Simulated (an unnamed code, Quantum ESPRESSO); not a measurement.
# SrO (Fm-3m): phonons by linear response, part 2 of 4

Wanted: phonon bands, density of states and zone-centre response of SrO (Fm-3m).

Quantum ESPRESSO 7.5; DFT LDA, scalar-relativistic, plane waves, GBRV ultrasoft pseudopotentials.

So far. Step 2 (A probe with smearing): A gap of 3.2 eV opens on this mesh, so the crystal is taken as an insulator; the start stands at -3.8 GPa. Step 4 (Self-consistent run for the response): The cell stands at 0.037 GPa, close enough for phonons. The relaxed cell has a = 5.065 Å (conventional setting).

The database entry behind the starting cell differs from later determinations by our own check (about 0.5 % short), so it need not match the best structure at ambient conditions.

## 5. Linear response on the mesh

Linear response treats each wavevector in the unit cell, with no supercell; the 4×4×4 mesh fixes the range of the force constants to be had.

Input file ph.in:

```
phonons
&inputph
   prefix = 'x'
   outdir = './tmp'
   fildyn = 'x.dyn'
   tr2_ph = 1.0d-18
   epsil = .true.
   ldisp = .true.
   nq1 = 4
   nq2 = 4
   nq3 = 4
/
```

Run with:

```bash
> OMP_NUM_THREADS=1 mpirun -n 2 ph.x -nk 2 -in ph.in > ph.out
```

Numbers of over 12 decimals in the logs are rounded to 6 here.

The log of the run:

```text
[banners, grids, parts of the stress and lines that vanish by symmetry left out]
[banner, memory and clock lines left out]
Program PHONON v.7.5

[...]
Exchange-correlation= PZ
                           (   1   1   0   0   0   0   0)
[...]
(   8 q-points):
[...]
kinetic-energy cut-off    =      45.0000  Ry
     charge density cut-off    =     270.0000  Ry
     convergence threshold     =      1.0E-18
[...]
Exchange-correlation= PZ
                           (   1   1   0   0   0   0   0)
[...]
q = (   0.0000000   0.0000000   0.0000000 )
     49 Sym.Ops. (with q -> -q+G )
     G cutoff =  626.6283  (  16361 G-vectors)     FFT grid: ( 36, 36, 36)
     G cutoff =  417.7522  (   8873 G-vectors)  smooth grid: ( 30, 30, 30)
     number of k points=    29
[...]
Mode symmetry, O_h (m-3m)  point group:
[...]
Dielectric constant
[...]
End of electric fields calculation
          Dielectric constant in cartesian axis
          (       3.873292814       0.000000000       0.000000000 )
          (       0.000000000       3.873292814      -0.000000000 )
          (       0.000000000      -0.000000000       3.873292814 )
          Effective charges (d Force / dE) in cartesian axis without acoustic sum rule applied (asr)
           atom    1  Sr    Mean Z*:        2.47326
      Ex  (        2.47326        0.00000        0.00000 )
      Ey  (        0.00000        2.47326       -0.00000 )
      Ez  (        0.00000       -0.00000        2.47326 )
           atom    2  O     Mean Z*:       -2.47576
      Ex  (       -2.47576        0.00000        0.00000 )
      Ey  (        0.00000       -2.47576       -0.00000 )
      Ez  (        0.00000       -0.00000       -2.47576 )
          Effective charges Sum: Mean:       -0.00251
[...]
Effective charges (d Force / dE) in cartesian axis with asr applied:
           atom    1  Sr    Mean Z*:        2.47451
[...]
atom    2  O     Mean Z*:       -2.47451
[...]
Representation #   1 modes #   1   2   3
[...]
End of self-consistent calculation
     Convergence has been achieved
     Representation #   2 modes #   4   5   6
[...]
End of self-consistent calculation
     Convergence has been achieved
[...]
Dielectric constant in cartesian axis
          (       3.873292814       0.000000000       0.000000000 )
          (       0.000000000       3.873292814      -0.000000000 )
          (       0.000000000      -0.000000000       3.873292814 )
          Effective charges (d Force / dE) in cartesian axis without acoustic sum rule applied (asr)
           atom    1  Sr    Mean Z*:        2.47326
      Ex  (        2.47326        0.00000        0.00000 )
      Ey  (        0.00000        2.47326       -0.00000 )
      Ez  (        0.00000       -0.00000        2.47326 )
           atom    2  O     Mean Z*:       -2.47576
      Ex  (       -2.47576        0.00000        0.00000 )
      Ey  (        0.00000       -2.47576       -0.00000 )
      Ez  (        0.00000       -0.00000       -2.47576 )
          Effective charges Sum: Mean:       -0.00251
[...]
Effective charges (d Force / dE) in cartesian axis with asr applied:
           atom    1  Sr    Mean Z*:        2.47451
[...]
atom    2  O     Mean Z*:       -2.47451
[...]
Effective charges (d P / du) in cartesian axis
[...]
q = (    0.000000000   0.000000000   0.000000000 )
[...]
freq (    1) =      -0.198124 [THz] =      -6.608696 [cm-1]
     freq (    2) =      -0.198124 [THz] =      -6.608696 [cm-1]
     freq (    3) =      -0.198124 [THz] =      -6.608696 [cm-1]
     freq (    4) =       6.522876 [THz] =     217.579729 [cm-1]
     freq (    5) =       6.522876 [THz] =     217.579729 [cm-1]
     freq (    6) =       6.522876 [THz] =     217.579729 [cm-1]
[...]
Mode symmetry, O_h (m-3m)  point group:
     freq (   1-   3) =         -6.6  [cm-1]   --> T_1u G_15  G_4- I
     freq (   4-   6) =        217.6  [cm-1]   --> T_1u G_15  G_4- I
[...]
Mode symmetry, C_3v (3m)   point group:
[...]
Representation #   1 mode #   1
[...]
End of self-consistent calculation
     Convergence has been achieved
     Representation #   2 mode #   2
[...]
End of self-consistent calculation
     Convergence has been achieved
     Representation #   3 modes #   3   4
[...]
Convergence has been achieved
     Representation #   4 modes #   5   6
[...]
Convergence has been achieved
[...]
q = (   -0.250000000   0.250000000  -0.250000000 )
[...]
freq (    1) =       2.538868 [THz] =      84.687507 [cm-1]
     freq (    2) =       2.538868 [THz] =      84.687507 [cm-1]
     freq (    3) =       4.678964 [THz] =     156.073423 [cm-1]
     freq (    4) =       7.644293 [THz] =     254.986182 [cm-1]
     freq (    5) =       7.644293 [THz] =     254.986182 [cm-1]
     freq (    6) =      13.776227 [THz] =     459.525454 [cm-1]
[...]
Mode symmetry, C_3v (3m)   point group:
     freq (   1-   2) =         84.7  [cm-1]   --> E    L_3
     freq (   3-   3) =        156.1  [cm-1]   --> A_1  L_1
     freq (   4-   5) =        255.0  [cm-1]   --> E    L_3
     freq (   6-   6) =        459.5  [cm-1]   --> A_1  L_1
[...]
Mode symmetry, D_3d (-3m)  point group:
[...]
Representation #   1 mode #   1
[...]
Convergence has been achieved
     Representation #   2 modes #   2   3
[...]
Convergence has been achieved
     Representation #   3 mode #   4
[...]
Convergence has been achieved
     Representation #   4 modes #   5   6
[...]
Convergence has been achieved
[...]
q = (    0.500000000  -0.500000000   0.500000000 )
[...]
freq (    1) =       3.334611 [THz] =     111.230665 [cm-1]
     freq (    2) =       3.334611 [THz] =     111.230665 [cm-1]
[...]
Mode symmetry, D_3d (-3m)  point group:
     freq (   1-   2) =        111.2  [cm-1]   --> E_g  L_3
     freq (   3-   3) =        235.0  [cm-1]   --> A_1g L_1
     freq (   4-   5) =        287.0  [cm-1]   --> E_u  L_3'
     freq (   6-   6) =        437.5  [cm-1]   --> A_2u L_2'
[...]
Mode symmetry, C_4v (4mm)  point group:
[...]
Convergence has been achieved
[...]
Convergence has been achieved
[...]
Convergence has been achieved
[...]
Convergence has been achieved
[...]
q = (    0.000000000   0.500000000   0.000000000 )
[...]
Mode symmetry, C_4v (4mm)  point group:
     freq (   1-   2) =         91.2  [cm-1]   --> E    G_5 D_5
     freq (   3-   3) =        163.5  [cm-1]   --> A_1  G_1 D_1
     freq (   4-   5) =        239.2  [cm-1]   --> E    G_5 D_5
     freq (   6-   6) =        417.2  [cm-1]   --> A_1  G_1 D_1
[...]
Mode symmetry, C_s (m)     point group:
[...]
q = (    0.750000000  -0.250000000   0.750000000 )
[...]
Mode symmetry, C_s (m)     point group:
     freq (   1-   1) =        120.8  [cm-1]   --> A''
     freq (   2-   2) =        144.8  [cm-1]   --> A'
     freq (   3-   3) =        200.8  [cm-1]   --> A'
     freq (   4-   4) =        266.3  [cm-1]   --> A''
     freq (   5-   5) =        286.5  [cm-1]   --> A'
     freq (   6-   6) =        376.5  [cm-1]   --> A'
[...]
Mode symmetry, C_2v (mm2)  point group:
[...]
q = (    0.500000000   0.000000000   0.500000000 )
[...]
Mode symmetry, C_2v (mm2)  point group:
     freq (   1-   1) =        111.0  [cm-1]   --> B_1  D_3  S_3
     freq (   2-   2) =        140.3  [cm-1]   --> B_2  D_4  S_4
     freq (   3-   3) =        194.9  [cm-1]   --> A_1  D_1  S_1
     freq (   4-   4) =        269.0  [cm-1]   --> B_2  D_4  S_4
     freq (   5-   5) =        281.8  [cm-1]   --> B_1  D_3  S_3
     freq (   6-   6) =        414.3  [cm-1]   --> A_1  D_1  S_1
[...]
Mode symmetry, D_4h(4/mmm) point group:
[...]
Convergence has been achieved
[...]
Convergence has been achieved
[...]
Convergence has been achieved
[...]
Convergence has been achieved
[...]
q = (    0.000000000  -1.000000000   0.000000000 )
[...]
freq (    5) =       7.327288 [THz] =     244.412008 [cm-1]
     freq (    6) =       9.353276 [THz] =     311.991715 [cm-1]
[...]
Mode symmetry, D_4h(4/mmm) point group:
     freq (   1-   2) =        126.0  [cm-1]   --> E_u  X_5' M_5'
     freq (   3-   3) =        198.2  [cm-1]   --> A_2u X_4' M_4'
     freq (   4-   5) =        244.4  [cm-1]   --> E_u  X_5' M_5'
     freq (   6-   6) =        312.0  [cm-1]   --> A_2u X_4' M_4'
[...]
Mode symmetry, D_2d (-42m) point group:
[...]
Representation #   1 mode #   1
[...]
Convergence has been achieved
     Representation #   2 mode #   2
[...]
Convergence has been achieved
     Representation #   3 modes #   3   4
[...]
End of self-consistent calculation
     Convergence has been achieved
     Representation #   4 modes #   5   6
[...]
End of self-consistent calculation
     Convergence has been achieved
[...]
q = (   -0.500000000  -1.000000000   0.000000000 )
[...]
freq (    1) =       4.549624 [THz] =     151.759134 [cm-1]
     freq (    2) =       5.139397 [THz] =     171.431820 [cm-1]
     freq (    3) =       5.139397 [THz] =     171.431820 [cm-1]
     freq (    4) =       8.542598 [THz] =     284.950412 [cm-1]
     freq (    5) =       8.542598 [THz] =     284.950412 [cm-1]
     freq (    6) =       9.827209 [THz] =     327.800403 [cm-1]
[...]
Mode symmetry, D_2d (-42m) point group:
     freq (   1-   1) =        151.8  [cm-1]   --> A_1  X_1  W_1
     freq (   2-   3) =        171.4  [cm-1]   --> E    X_5  W_3
     freq (   4-   5) =        285.0  [cm-1]   --> E    X_5  W_3
     freq (   6-   6) =        327.8  [cm-1]   --> B_2  X_3  W_2
```

Numbers from this step:

| Item | Value |
| --- | --- |
| miss of the charge sum rule | 0.002500 e |
| largest acoustic frequency at the zone centre before the sum rule | -6.61 cm⁻¹ |
| highest optical zone-centre mode (no LO-TO term) | 217.6 cm⁻¹ |
| lowest optical zone-centre mode | 217.6 cm⁻¹ |
| mean high-frequency dielectric constant | 3.873 |
| largest Born charge in size (third of the trace) | 2.476 e |
| lowest mode on the q mesh (acoustic ones at the zone centre apart) | 84.69 cm⁻¹ |

Frequencies (cm⁻¹) at each irreducible wavevector; negative means imaginary. Frequencies by wavevector:

| q (fractions) | star | mode 1 | mode 2 | mode 3 | mode 4 | mode 5 | mode 6 |
| --- | --- | --- | --- | --- | --- | --- | --- |
| 0 0 0 | 1 | -6.61 | -6.61 | -6.61 | 217.6 | 217.6 | 217.6 |
| 0 0 0.25 | 8 | 84.69 | 84.69 | 156.1 | 255 | 255 | 459.5 |
| 0 0 -0.5 | 4 | 111.2 | 111.2 | 235 | 287 | 287 | 437.6 |
| 0 0.25 0.25 | 6 | 91.21 | 91.21 | 163.5 | 239.2 | 239.2 | 417.2 |
| 0 0.25 -0.5 | 24 | 120.8 | 144.8 | 200.8 | 266.3 | 286.5 | 376.5 |
| 0 0.25 -0.25 | 12 | 111 | 140.3 | 194.9 | 269 | 281.8 | 414.3 |
| 0 -0.5 -0.5 | 3 | 126 | 126 | 198.2 | 244.4 | 244.4 | 312 |
| 0.25 -0.5 -0.25 | 6 | 151.8 | 171.4 | 171.4 | 284.9 | 284.9 | 327.8 |

Born charge (rows field, columns displacement), before the sum rule (e), principal values of the symmetric part by kind of site:

| atom | atoms with these values | low | middle | high | mean |
| --- | --- | --- | --- | --- | --- |
| Sr1 | 1 | 2.47 | 2.47 | 2.47 | 2.47 |
| O2 | 1 | -2.48 | -2.48 | -2.48 | -2.48 |

In full for Sr1:

```
2.47 0.00 0.00
0.00 2.47 0.00
0.00 0.00 2.47
```

High-frequency dielectric tensor:

```
3.87 0.00 0.00
0.00 3.87 0.00
0.00 0.00 3.87
```

The acoustic modes at Γ come out as far as 6.6 cm⁻¹ from zero, where they should vanish, a small numerical error; the Born charges miss their sum rule by 0.0025 e, which is good.

## 6. Force constants in real space

The dynamical matrices of the mesh are Fourier-transformed to force constants in real space, after the long-range dipole part is taken out.

Input file q2r.in:

```
&input
   fildyn = 'x.dyn'
   zasr = 'simple'
   flfrc = 'x.fc'
/
```

Run with:

```bash
> q2r.x < q2r.in > q2r.out
```

The log of the run:

```text
[banners, grids, parts of the stress and lines that vanish by symmetry left out]
[banner, memory and clock lines left out]
Program Q2R v.7.5

  reading grid info from file x.dyn0

  reading force constants from file x.dyn1
 macroscopic fields = T
   3.87329   0.00000   0.00000
   0.00000   3.87329  -0.00000
[...]
na=            1
[...]
na=            2
[...]
0.00000  -2.47576  -0.00000
   0.00000  -0.00000  -2.47576
  alpha Ewald:    2.320845
  nqs=            1
 q=   0.00000000  0.00000000  0.00000000
  reading force constants from file x.dyn2
  alpha Ewald:    2.320845
  nqs=            8
 q=  -0.25000000  0.25000000 -0.25000000
[...]
reading force constants from file x.dyn7
  alpha Ewald:    2.320845
  nqs=            3
[...]
reading force constants from file x.dyn8
  alpha Ewald:    2.320845
  nqs=            6
[...]
q=  -1.00000000 -0.50000000  0.00000000
 q=   0.00000000 -0.50000000 -1.00000000

      q-space grid ok, #points =   64

      fft-check success (sum of imaginary terms < 10^-12)
```

## 7. Dispersion

From the force constants any wavevector is cheap; points of the mesh come back as solved, but for the sum rule and, in polar crystals, the LO-TO term at Γ; the rest is interpolation.

Input file matdyn.in:

```
&input
   asr = 'simple'
   flfrc = 'x.fc'
   flfrq = 'x.freq'
   flvec = 'x.modes'
   q_in_band_form = .true.
   q_in_cryst_coord = .true.
/
8
  0.0000000   0.0000000   0.0000000  12  ! GAMMA
 -0.0000000   0.5000000   0.5000000  12  ! X
 -0.0000000   0.6250000   0.3750000   1  ! U
 -0.3750000   0.3750000  -0.0000000  12  ! K
  0.0000000   0.0000000   0.0000000  12  ! GAMMA
 -0.0000000   0.5000000  -0.0000000  12  ! L
 -0.2500000   0.5000000   0.2500000  12  ! W
 -0.0000000   0.5000000   0.5000000   1  ! X
```

Run with:

```bash
> matdyn.x -in matdyn.in > matdyn.out
```

The log of the run:

```text
[banner, memory and clock lines left out]
Program MATDYN v.7.5

 mass for atomic type   1 not given; uses mass from file x.fc
 mass for atomic type   2 not given; uses mass from file x.fc
```

This step gave:

| Property | Result |
| --- | --- |
| lowest frequency on the path | 0 cm⁻¹ |

Matdyn.x, sum rule simple. Phonon branches along the path, in cm⁻¹:

| point | branch 1 | branch 2 | branch 3 | branch 4 | branch 5 | branch 6 |
| --- | --- | --- | --- | --- | --- | --- |
| Γ | 0 | 0 | 0 | 218 | 218 | 474 |
| X | 126 | 126 | 198 | 245 | 245 | 312 |
| U | 127 | 173 | 184 | 265 | 300 | 334 |
| jump to K | 127 | 173 | 184 | 265 | 300 | 334 |
| Γ | 0 | 0 | 0 | 218 | 218 | 474 |
| L | 111 | 111 | 235 | 287 | 287 | 438 |
| W | 152 | 172 | 172 | 285 | 285 | 328 |
| X | 126 | 126 | 198 | 245 | 245 | 312 |

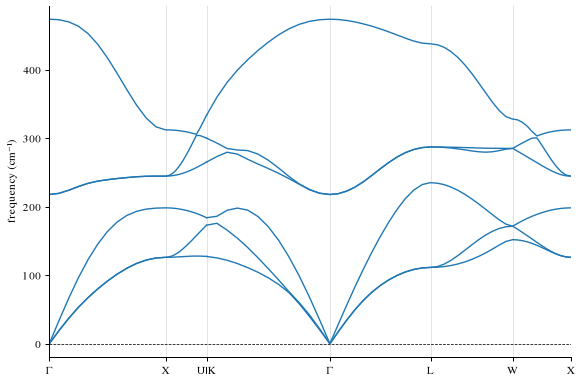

Phonon branches along the path.

All branches are real along the path.

## 8. Density of states

Sums over the zone need many more wavevectors than were solved, so the interpolation is sampled on a dense mesh.

Input file matdyn.in:

```
&input
   asr = 'simple'
   flfrc = 'x.fc'
   dos = .true.
   fldos = 'x.dos'
   nk1 = 15
   nk2 = 15
   nk3 = 15
   deltaE = 1.0
/
```

Run with:

```bash
> matdyn.x -in matdyn.in > matdyn.out
```

The log of the run:

```text
[banner, memory and clock lines left out]
Program MATDYN v.7.5

 mass for atomic type   1 not given; uses mass from file x.fc
 mass for atomic type   2 not given; uses mass from file x.fc
```

Numbers from this step:

- share of modes beyond 3i cm⁻¹ on the dense interpolated mesh: 0
- zero-point energy per atom: 42.3 meV
- heat capacity at 300 K: 22.31 J/(mol atoms K)
- vibrational entropy at 300 K: 26.79 J/(mol atoms K)

The phonon density of states has structure finer than the step of the table below, so its rows give means over 25 cm⁻¹, whole bins alone (the curve runs from 0 to 474 cm⁻¹). Peaks (cm⁻¹: height): total 126.0: 0.0443, 192.0: 0.0449, 285.0: 0.0664, 435.0: 0.00953; O 285.0: 0.0663, 435.0: 0.00901; Sr 126.0: 0.0432, 192.0: 0.0438.

Tetrahedra. Phonon density of states against wavenumber; means over each step; values in 1/cm⁻¹/cell:

| wavenumber (cm⁻¹) | total | O | Sr |
| --- | --- | --- | --- |
| 25 | 2.8e-4 | 3.9e-5 | 2.4e-4 |
| 50 | 0.00169 | 2.0e-4 | 0.00149 |
| 75 | 0.00558 | 4.6e-4 | 0.00513 |
| 100 | 0.0186 | 7.3e-4 | 0.0179 |
| 125 | 0.0377 | 8.7e-4 | 0.0368 |
| 150 | 0.0178 | 4.3e-4 | 0.0174 |
| 175 | 0.0108 | 4.6e-4 | 0.0104 |
| 200 | 0.0234 | 5.7e-4 | 0.0228 |
| 225 | 0.00681 | 0.00242 | 0.00439 |
| 250 | 0.0226 | 0.0213 | 0.00130 |
| 275 | 0.0474 | 0.0468 | 5.9e-4 |
| 300 | 0.00801 | 0.00798 | 2.0e-5 |
| 325 | 0.00410 | 0.00404 | 5.3e-5 |
| 350 | 0.00547 | 0.00539 | 7.4e-5 |
| 375 | 0.00657 | 0.00644 | 1.2e-4 |
| 400 | 0.00783 | 0.00760 | 2.3e-4 |
| 425 | 0.00897 | 0.00855 | 4.2e-4 |
| 450 | 0.00568 | 0.00514 | 5.4e-4 |

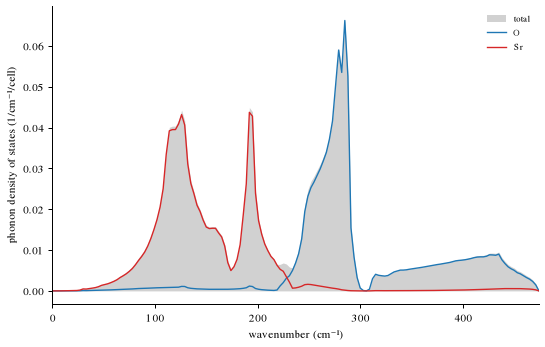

Phonon density of states against wavenumber.

Harmonic thermodynamic functions per atom, summed over the density of states scaled to three modes an atom; melting is ignored. Thermodynamic functions:

| T (K) | F_vib (meV/atom) | S (J/mol-atom/K) | C_V (J/mol-atom/K) |
| --- | --- | --- | --- |
| 0 | 42.3 | 0 | 0 |
| 50 | 42.1 | 1.6 | 4.234 |
| 100 | 39.93 | 7.043 | 12 |
| 200 | 26.63 | 18.22 | 19.7 |
| 300 | 3.1 | 26.79 | 22.31 |
| 400 | -28.21 | 33.37 | 23.39 |
| 500 | -65.63 | 38.66 | 23.93 |
| 600 | -108 | 43.05 | 24.23 |
| 700 | -154.6 | 46.8 | 24.41 |
| 800 | -204.9 | 50.06 | 24.54 |
| 900 | -258.3 | 52.96 | 24.62 |
| 1000 | -314.5 | 55.56 | 24.68 |

At 300 K the heat capacity has reached 89 % of the Dulong-Petit value.

## 9. Zone-centre analysis

A rigid shift of the crystal must cost nothing, but grids and finite bases break this; the acoustic sum rule is imposed before the matrix is diagonalised again. With Born charges the intensities follow, and the static dielectric tensor.

Input file dynmat.in:

```
&input
   fildyn = 'x.dyn1'
   asr = 'simple'
   fileig = 'dynmat.eig'
   lperm = .true.
/
```

Run with:

```bash
> dynmat.x -in dynmat.in > dynmat.out
```

The log of the run:

```text
[banner, memory and clock lines left out]
Program DYNMAT v.7.5

     Reading Dynamical Matrix from file x.dyn1
     ...Force constants read
     ...epsilon and Z* read
     A direction for q was not specified:TO-LO splitting will be absent

     Polarizability (A^3 units)
     multiply by 0.510787 for Clausius-Mossotti correction
         7.428863    0.000000    0.000000
         0.000000    7.428863   -0.000000
         0.000000   -0.000000    7.428863

     IR activities are in (D/A)^2/amu units

# mode   [cm-1]    [THz]      IR
    1      0.00    0.0000    0.0000
    2      0.00    0.0000    0.0000
    3      0.00    0.0000    0.0000
    4    217.78    6.5288   10.4422
    5    217.78    6.5288   10.4422
    6    217.78    6.5288   10.4422

Electronic dielectric permittivity tensor (relative, adimensional)
         3.873293    0.000000    0.000000
         0.000000    3.873293   -0.000000
         0.000000   -0.000000    3.873293

 ... with zone-center polar mode contributions
        18.326433    0.000000    0.000000
         0.000000   18.326433    0.000000
         0.000000    0.000000   18.326433
```

Read from the output:

```
highest optical zone-centre mode (no LO-TO term) : 217.8 cm⁻¹
lowest optical zone-centre mode                  : 217.8 cm⁻¹
mean static dielectric constant                  : 18.33
```

Unit eigenvectors of the mass-weighted matrix after the sum rule; no LO-TO term. The modes at Γ (shares of kinetic energy by element, %):

| mode | frequency (cm⁻¹) | symmetry | Sr % | O % |
| --- | --- | --- | --- | --- |
| 1 | 0.0 | acoustic | 85 | 15 |
| 2 | 0.0 | acoustic | 85 | 15 |
| 3 | 0.0 | acoustic | 85 | 15 |
| 4 | 217.8 | T1u | 15 | 85 |
| 5 | 217.8 | T1u | 15 | 85 |
| 6 | 217.8 | T1u | 15 | 85 |

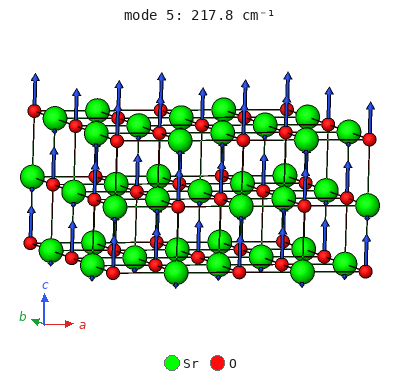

Displacement patterns of mode 5 at Γ; arrows are exaggerated. 2×2×1 conventional cells are drawn. Some periodic images of atoms are drawn too.

Degenerate modes summed, no LO-TO term. Infrared lines, with heights relative to the strongest:

| position (cm⁻¹) | lines merged | label | IR intensity, relative |
| --- | --- | --- | --- |
| 218 | 3 | T1u | 100 |

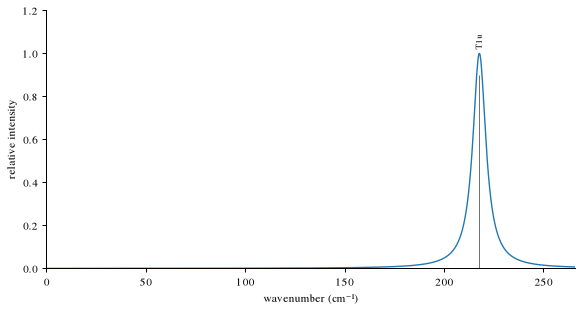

The infrared spectrum, broadened with Lorentzians of width 8 cm⁻¹; bars mark the lines.

Static dielectric tensor (ions relaxed, fixed cell):

```
18.33  0.00  0.00
 0.00 18.33  0.00
 0.00  0.00 18.33
```

The rule moves no optical mode by more than 0.3 cm⁻¹.

(Part 2 of 4 ends here.)

[Host names and launcher messages were left out of these logs when they were recorded.]

[Logs are printed without paths, hosts, clocks, repeated set-up lines and the standing remarks that a program may print on its own settings, such as how far it seeks lower states.]

[Hosts, paths, dates, database ids (printed as entryN), source tags and the programs' standing remarks are cut or masked in the printed files.]
